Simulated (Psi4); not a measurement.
# ClF (chlorine monofluoride) at HF/cc-pVTZ

What is the vertical singlet–triplet gap of ClF (chlorine monofluoride) at HF/cc-pVTZ? Input form: a Python script.

The results are computed with Psi4 1.11.

1 further run of the same task is left out (it didn't finish).

**Experimental background.**

NIST CCCBDB quotes, for the gas: dipole moment 0.88 D.

The results are compared with them further down.

**1. Starting point**

ClF has 2 atoms, charge 0, and is taken as a singlet. As SMILES, `FCl`. Geometry: relaxed at PBE0-D4/def2-TZVP.

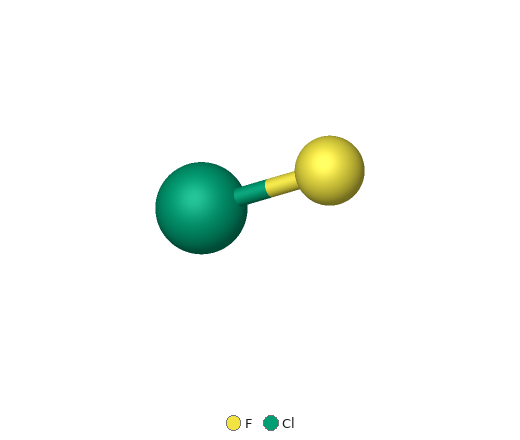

The structure, seen from a chosen angle (fluorine yellow, chlorine teal).

**2. Energy and gradient at HF/cc-pVTZ**

The input, calc.py:

```python
import psi4

psi4.set_memory(2200000000)
psi4.set_num_threads(1)
psi4.set_output_file('clf.out', False)

m = psi4.geometry("""
F      0.00000000     0.00000000     0.05912953
Cl     0.00000000     0.00000000     3.11986224
units bohr
symmetry c1
""")

psi4.set_options(dict(puream=True, e_convergence=1e-09, d_convergence=1e-08, scf_type='pk'))

e, wfn = psi4.gradient('scf/cc-pVTZ', return_wfn=True)
print('gradient / Eh bohr^-1')
print(e.np.round(6))
print(f'energy = {wfn.energy():.10f} Eh')
```

Command:

```console
python calc.py
```

clf.out:

```text
Psi4 1.11 release

gradient() will perform analytic gradient computation.

   => Loading Basis Set <=

    Name: CC-PVTZ
    Role: ORBITAL
    Keyword: BASIS

         ---------------------------------------------------------
                                   SCF
                              RHF Reference
                        1 Threads,   2098 MiB Core
         ---------------------------------------------------------

  ==> Geometry <==

    Molecular point group: c1
    Full point group: C_inf_v

    Geometry (in Bohr), charge = 0, multiplicity = 1:

       Center              X                  Y                   Z               Mass
    ------------   -----------------  -----------------  -----------------  -----------------
         F            0.000000000000     0.000000000000    -1.983245387590    18.998403162730
         CL           0.000000000000     0.000000000000     1.077487322410    34.968852682000

  Running in c1 symmetry.

  Rotational constants: A = ************  B =      0.52201  C =      0.52201 [cm^-1]
  Rotational constants: A = ************  B =  15649.33821  C =  15649.33821 [MHz]
  Nuclear repulsion =   49.988030480453162

  Charge       = 0
  Multiplicity = 1
  Electrons    = 26
  Nalpha       = 13
  Nbeta        = 13

  ==> Algorithm <==

  SCF Algorithm Type is PK.
  DIIS enabled.
  MOM disabled.
  Fractional occupation disabled.
  Guess Type is SAD.
  Energy threshold   = 1.00e-09
  Density threshold  = 1.00e-08
  Integral threshold = 1.00e-12

  ==> Primary Basis <==

  Basis Set: CC-PVTZ
    Blend: CC-PVTZ
    Number of shells: 22
    Number of basis functions: 64
    Number of Cartesian functions: 74
    Spherical Harmonics?: true
    Max angular momentum: 3

  ==> Integral Setup <==

  Using in-core PK algorithm.
   Calculation information:
      Number of atoms:                   2
      Number of AO shells:              22
      Number of primitives:             86
      Number of atomic orbitals:        74
      Number of basis functions:        64

      Integral cutoff                 1.00e-12
      Number of threads:                 1

  Performing in-core PK
  Using 4328480 doubles for integral storage.
  We computed 32131 shell quartets total.
  Whereas there are 32131 unique shell quartets.

  ==> DiskJK: Disk-Based J/K Matrices <==

    J tasked:                  Yes
    K tasked:                  Yes
    wK tasked:                  No
    Memory [MiB]:             1573
    Schwarz Cutoff:          1E-12

  Minimum eigenvalue in the overlap matrix is 1.1405023469E-02.
  Reciprocal condition number of the overlap matrix is 3.4076019182E-03.
    Using symmetric orthogonalization.

  ==> Pre-Iterations <==

  SCF Guess: Superposition of Atomic Densities via on-the-fly atomic UHF (no occupation information).

   -------------------------
    Irrep   Nso     Nmo
   -------------------------
     A         64      64
   -------------------------
    Total      64      64
   -------------------------

  ==> Iterations <==

                        Total Energy        Delta E     RMS |[F,P]|

   @RHF iter SAD:  -558.56169969392158   -5.58562e+02   0.00000e+00
   @RHF iter   1:  -558.87808329113579   -3.16384e-01   3.88712e-03 DIIS/ADIIS
   @RHF iter   2:  -558.89825018694398   -2.01669e-02   1.57386e-03 DIIS/ADIIS
   @RHF iter   3:  -558.90097248845643   -2.72230e-03   4.60246e-04 DIIS/ADIIS
   @RHF iter   4:  -558.90127745629547   -3.04968e-04   1.30100e-04 DIIS/ADIIS
   @RHF iter   5:  -558.90131444521819   -3.69889e-05   2.08807e-05 DIIS
   @RHF iter   6:  -558.90131572042435   -1.27521e-06   4.16367e-06 DIIS
   @RHF iter   7:  -558.90131579999638   -7.95720e-08   1.10188e-06 DIIS
   @RHF iter   8:  -558.90131580573211   -5.73573e-09   3.55054e-07 DIIS
   @RHF iter   9:  -558.90131580636387   -6.31758e-10   6.97769e-08 DIIS
   @RHF iter  10:  -558.90131580638877   -2.48974e-11   8.57280e-09 DIIS
  Energy and wave function converged.

  ==> Post-Iterations <==

    Orbital Energies [Eh]
    ---------------------

    Doubly Occupied:

       1A   -104.935161     2A    -26.353816     3A    -10.652917
       4A     -8.120371     5A     -8.116240     6A     -8.116240
       7A     -1.641028     8A     -1.103832     9A     -0.725103
      10A     -0.725103    11A     -0.699857    12A     -0.490309
      13A     -0.490309

    Virtual:

      14A      0.069470    15A      0.467041    16A      0.467041
      17A      0.477141    18A      0.570754    19A      0.617228
      20A      0.617228    21A      0.648694    22A      0.648694
      23A      0.775495    24A      1.019186    25A      1.019186
      26A      1.053427    27A      1.721239    28A      2.028655
      29A      2.028655    30A      2.092574    31A      2.092574
      32A      2.163545    33A      2.202529    34A      2.202529
      35A      2.210435    36A      2.210435    37A      2.365671
      38A      2.365671    39A      2.480418    40A      2.480418
      41A      2.489888    42A      2.504179    43A      2.504179
      44A      2.786486    45A      3.048638    46A      3.048638
      47A      3.402971    48A      4.605885    49A      5.086955
      50A      5.086955    51A      5.842146    52A      7.345514
      53A      7.345514    54A      7.362473    55A      7.362473
      56A      7.432132    57A      7.432132    58A      7.517966
      59A      8.832103    60A      8.832103    61A      9.058478
      62A      9.058478    63A      9.370231    64A     11.062757

    Final Occupation by Irrep:
              A
    DOCC [    13 ]
    NA   [    13 ]
    NB   [    13 ]

  @RHF Final Energy:  -558.90131580638877

   => Energetics <=

    Nuclear Repulsion Energy =             49.9880304804531619
    One-Electron Energy =                -873.4381233283464780
    Two-Electron Energy =                 264.5487770415044793
    Total Energy =                       -558.9013158063887658

Computation Completed

Properties will be evaluated at   0.000000,   0.000000,   0.000000 [a0]

Properties computed using the SCF density matrix

 Multipole Moments:

 ------------------------------------------------------------------------------------
     Multipole            Electronic (a.u.)      Nuclear  (a.u.)        Total (a.u.)
 ------------------------------------------------------------------------------------

 L = 1.  Multiply by 2.5417464519 to convert [e a0] to [Debye]
 Dipole X            :          0.0000000            0.0000000            0.0000000
 Dipole Y            :         -0.0000000            0.0000000           -0.0000000
 Dipole Z            :         -0.0027564            0.4680760            0.4653196
 Magnitude           :                                                    0.4653196

 ------------------------------------------------------------------------------------

	total time  =          4 seconds =       0.07 minutes

         ------------------------------------------------------------
                                   SCF GRAD
         ------------------------------------------------------------

  ==> Geometry <==

    Molecular point group: c1
    Full point group: C_inf_v

    Geometry (in Bohr), charge = 0, multiplicity = 1:

       Center              X                  Y                   Z               Mass
    ------------   -----------------  -----------------  -----------------  -----------------
         F            0.000000000000     0.000000000000    -1.983245387590    18.998403162730
         CL           0.000000000000     0.000000000000     1.077487322410    34.968852682000

  Nuclear repulsion =   49.988030480453162

  ==> Basis Set <==

  Basis Set: CC-PVTZ
    Blend: CC-PVTZ
    Number of shells: 22
    Number of basis functions: 64
    Number of Cartesian functions: 74
    Spherical Harmonics?: true
    Max angular momentum: 3

  ==> DirectJKGrad: Integral-Direct SCF Gradients <==

    Gradient:                    1
    J tasked:                  Yes
    K tasked:                  Yes
    wK tasked:                  No
    Integrals threads:           1
    Schwarz Cutoff:          1E-12

  -Total Gradient:
     Atom            X                  Y                   Z
    ------   -----------------  -----------------  -----------------
       1       -0.000000000000    -0.000000000000    -0.020376981413
       2        0.000000000000     0.000000000000     0.020376981404

	total time  =         10 seconds =       0.17 minutes
```

The script printed:

```text
gradient / Eh bohr^-1
[[-0.       -0.       -0.020377]
 [ 0.        0.        0.020377]]
energy = -558.9013158064 Eh
```

It took 16 s on 1 thread of Intel Xeon at 2.50GHz (Skylake/Cascade Lake), shared host; peak memory 0.42 GiB.

(Continued in part 2 of 2.)
